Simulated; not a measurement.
# CsSnBr₃: electron bands

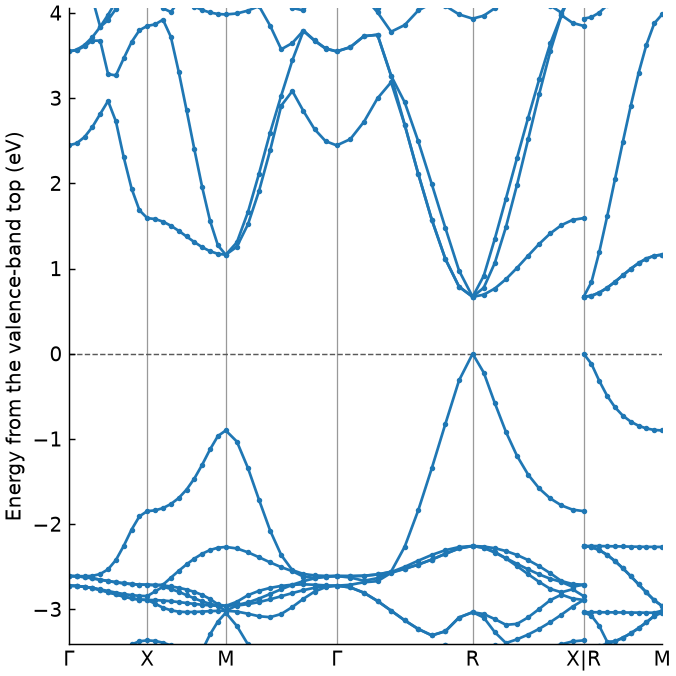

CsSnBr₃ (space group Pm3̄m, No. 221), a = 5.906 Å. The bands below were taken from a PBE calculation by the program (a plane-wave cutoff of 420 eV and 4 × 4 × 4 k-points). Dots are the computed points. Zero is the top of the valence band.

Both band edges lie at R on this path. The smallest gap on the path, 0.67 eV, is a vertical one to within 0.01 eV. Spin–orbit coupling is left out; with Sn in the crystal it would split and shift some of these bands, gaps included.

The run (SCF and bands, PBE, CsSnBr3, 5 atoms, k-mesh 4×4×4, cutoff 420 eV) took 5.6 s on 1 × NVIDIA H100 80GB HBM3 (shared by up to 6 runs) with 3 threads of AMD EPYC 7R13 (Zen 3), shared host.
